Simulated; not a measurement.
## BN: single-point calculation

System: BN (R3m, 2 atoms in the cell).
Method: DFT, PBE, plane waves, PAW, no spin polarisation.

The structure derives from a Materials Project entry. The geometry comes from this level: r2scan-rvv10 (a point of a series of volumes).

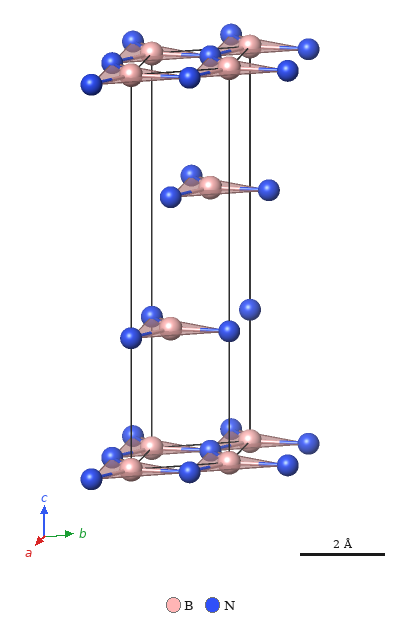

The structure (polyhedral view of the cell 3 times as large as that of the calculation, set on its symmetry axes, seen slightly off an axis; polyhedra are completed across the faces of the cell).

### Input file
```yaml
crystal:
  lattice:
    - [1.2332284709, 0.7120047896, 3.209361093]
    - [-1.2332284709, 0.7120047896, 3.209361093]
    - [0.0, -1.4240095793, 3.209361093]
  atoms:
    - { symbol: B, position: [0.9996880824, 0.9996880824, 0.9996880824] }
    - { symbol: "N", position: [0.3327449176, 0.3327449176, 0.3327449176] }
kpoints:
  mp_grid: { grid: [4, 4, 4] }
hamiltonian:
  xc: pbe
scf:
  occupations: { method: fermi_dirac, width: 0.02 }
  n_extra_bands: 4
output:
  forces: true
  stress: true
  eigenvalues: true
basis:
  ecutwfc: 260
```

Run on 2 threads of Intel Xeon (Granite Rapids), 64 GiB of memory available, shared host.

Run as:
```bash
dft run input.yaml --threads 2 --pin off --max-ram 3686MiB --backend cpu --events-out ev --progress --plain --runs-dir out
```

### What the program printed
```
Warning: basis.ecutwfc = 260 eV is below the records' recommended 420 eV, and the density's cutoff is lower with it unless basis.ecutrho_ratio is high enough to keep the records' density cutoff: compare with a run at a higher cutoff
basis.fft_grid_basis auto: the FFT boxes are laid along the combinations [[1, 0, -1], [0, 1, -1], [0, 0, 1]] of the cell's own vectors, 2.466, 2.466 and 3.511 Å long. The dense box has 15×15×20 points. Along the cell's own vectors, as sized, it would have 20×20×20, 1.78 times as many. Of the 6 symmetry operations that the crystal satisfies within crystal.symmetry.tolerance (time reversal apart; of a slab, those that keep its plane) the dense box along the cell's own vectors carries 6, and the one as laid loses 4 of those. basis.fft_grid_basis: typed keeps the cell's own vectors: state it where this run's energies or levels are differenced outside the engine with another run's, or held beside a run that keeps those vectors.
scf.n_extra_bands = 4 over 4 filled bands (N_el = 8.0): the run solves 8 bands
Engine: dft, x86_64-unknown-linux-gnu
Pseudopotentials: kind: paw
Pseudopotential: B, paw, valence charge 3, recommended cutoff 420 eV (normal), B.paw
Pseudopotential: N, paw, valence charge 5, recommended cutoff 420 eV (normal), N.paw
Functional definition: PBE
  parameter kappa = 0.804
  parameter beta = 0.06672455060314922
  exchange = pbe_x(kappa = kappa, mu = beta*pi^2/3)
  correlation = pbe_c(beta = beta)
Crystal: 2 atoms, lattice volume = 16.908 Å³
Basis set: ecut = 260 eV, 171 PW (Γ), FFT grids on a1−a3, a2−a3, a3, exchange–correlation on 30×30×40 points (8 copies of the dense FFT grid, shifted against one another)
Bands: 8, of which v1, the nominal top of the filled ones, is band 4 counted from 1 (3 counted from 0)
Symmetry: 6 space group operations
Space group: R3m (ITA 160), of the structure as read, at distance tolerance 2.6e-5 Å
k-points: 13 of 64 (time reversal used)
Non-local potential: B, projectors of the file, l = 0: 2, l = 1: 2, l = 2: 1
Non-local potential: N, projectors of the file, l = 0: 2, l = 1: 2, l = 2: 1
PAW form: soft (Blöchl's): semilocal exchange-correlation on the pseudo side does not see the compensation charge
PAW one-centre angular grid: B, 110 points (default); XC on 64 Gauss nodes
PAW one-centre angular grid: N, 110 points (default); XC on 64 Gauss nodes
Initial density: superposition of atomic densities (neutral atoms: chi_scale 0, normalization atom), corrected by the library's trained network
Initial wavefunctions: pseudopotential atomic-orbital guess
Functional: x = pbe(κ = 0.804, μ = 0.2195149727645171), c = pbe(β = 0.06672455060314922)
SCF iter   1: F=—  HF=-541.323052 eV  |F-HF|=—  |Δ(HF+E_count)|=         —  Δρ=2.75e-2  dr2=4.27e-2  ethr=1.77e-3  ⟨swp⟩=4.6  Hψ=696  notcnv=0
preconditioner: auto → none  [insulator: Δε(μ)=4.558 eV  Ē_g=19.193 eV  σ=0.020 eV  W_gap=1.00  n_scr=2 (ndim 8)  ℏωp=25.5 eV  f_vac=0.000  D(μ)=0.00/eV (n_scr^D=0)  ε∞_Penn≈2.8]
SCF iter   2: F=—  HF=-541.319274 eV  |F-HF|=—  |Δ(HF+E_count)|=   3.78e-3  Δρ=1.10e-2  dr2=6.79e-3  ethr=5.34e-4  ⟨swp⟩=2.8  Hψ=305  notcnv=0
SCF iter   3: F=—  HF=-541.320679 eV  |F-HF|=—  |Δ(HF+E_count)|=   1.40e-3  Δρ=5.38e-3  dr2=8.00e-4  ethr=8.49e-5  ⟨swp⟩=2.7  Hψ=181  notcnv=0
SCF iter   4: F=—  HF=-541.321479 eV  |F-HF|=—  |Δ(HF+E_count)|=   8.00e-4  Δρ=2.28e-3  dr2=1.50e-4  ethr=1.00e-5  ⟨swp⟩=2.8  Hψ=178  notcnv=0
SCF iter   5: F=—  HF=-541.321633 eV  |F-HF|=—  |Δ(HF+E_count)|=   1.54e-4  Δρ=4.83e-4  dr2=6.39e-6  ethr=1.87e-6  ⟨swp⟩=2.2  Hψ=157  notcnv=0
SCF iter   6: F=—  HF=-541.321632 eV  |F-HF|=—  |Δ(HF+E_count)|=   8.47e-7  Δρ=5.53e-5  dr2=9.42e-8  ethr=1.25e-9  ⟨swp⟩=3.4  Hψ=514  notcnv=0
SCF iter   7: F=-541.321632 eV  HF=-541.321632 eV  |F-HF|=1.39e-9  |Δ(HF+E_count)|=   1.09e-7  Δρ=3.52e-6  dr2=6.01e-10  ethr=1.18e-9  ⟨swp⟩=1.1  Hψ=319  notcnv=0
SCF 1 converged in 7 iterations: F = -541.321632 eV  dr2 = 6.01e-10
  greatest PAW one-centre occupation: 0.801 electrons in one spin orbital (limit 2), on the N atom at site 1 (counted from 0), in its partial waves of l = 0
SCF converged after 7 iterations
Free energy (F): -541.321632 eV
Harris-Foulkes:  -541.321632 eV  (|F-HF|=1.39e-9)
Internal energy: -541.321632 eV  (E = F + TS)
E sigma→0 (E₀):  -541.321632 eV
Fermi energy:    7.321731 eV
--- Per-component energies (eV) ---
  E_band       = -14.754751
  E_kinetic    = 188.777497
  E_local      = -331.686728  (includes V_loc(G=0)·N_el)
  E_nonlocal   = 54.679691
  E_hartree    = 105.954120
  E_xc         = -93.951093
  E_vxc        = -116.664051  (∫ρ·V_xc dr)
  E_paw        = -205.783036  (= ΣΔE_a)
  E_vpaw       = -21.770894  (= ΣTr[D̂ρ^β])
  E_aug_tail   = 0.001436  (compensation charges beyond the density's cutoff)
  E_ewald      = -259.313518
  E_smearing   = -0.000000  (= −TS)
  E_closure    = -0.000000  (closes the sum)
  Σ components = -541.321632   (vs F -541.321632, Δ=0.00e0)
--- Forces (eV/Å), atoms counted from 1 ---
  atom   1  B     -0.00000000    -0.00000000     0.00424340
  atom   2  N      0.00000000     0.00000000    -0.00426775
  max |Σ_I F_I| component: 2.44e-5 eV/Å
--- Stress (GPa, compression-positive) ---
       31.318761       0.000000       0.000000
        0.000000      31.318761       0.000000
        0.000000       0.000000       3.945582
  P = ⅓ Tr σ = 22.1944 GPa (221.944 kbar)
--- Band table (eV; the first three rows and the last of 13) ---
  k-point 0: bands = ["-12.8271", "1.2136", "4.1510", "4.1510", "10.8348", "17.5240", "17.5240", "19.1660"]
  k-point 1: bands = ["-11.5819", "0.3029", "2.5205", "2.5417", "12.9372", "15.5335", "17.3221", "22.3211"]
  k-point 2: bands = ["-9.4861", "-3.7436", "1.2866", "4.8759", "10.8757", "15.7878", "18.9966", "21.1317"]
  k-point 12: bands = ["-12.4597", "-1.1485", "4.1291", "4.1291", "16.3780", "17.4405", "17.4405", "18.4826"]
```

### Summary

```json
{"quantity": "outcome", "value": "converged"}
{"quantity": "space group (tolerance 0.01 Å)", "value": "R3m (160)"}
{"quantity": "electrons treated", "value": "8"}
{"quantity": "free energy", "value": "−541.3216 eV"}
{"quantity": "Fermi energy", "value": "7.322 eV"}
{"quantity": "gap on the k-point mesh", "value": "4.68 eV"}
{"quantity": "pressure", "value": "22.19 GPa"}
{"quantity": "largest force (length of the vector)", "value": "0.004 eV/Å"}
{"quantity": "peak memory", "value": "0.26 GiB"}
```

### Remarks

The program warns: the cutoff is below the recommended one. The k-point mesh is coarse for a cell of this size, so the results may not be converged.

The PBE single point behind this (2 atoms in its input) needed 0.2 s on 2 threads of Intel Xeon 6975P-C (Granite Rapids). The machine was shared, so the time is rough. The program was a development build.
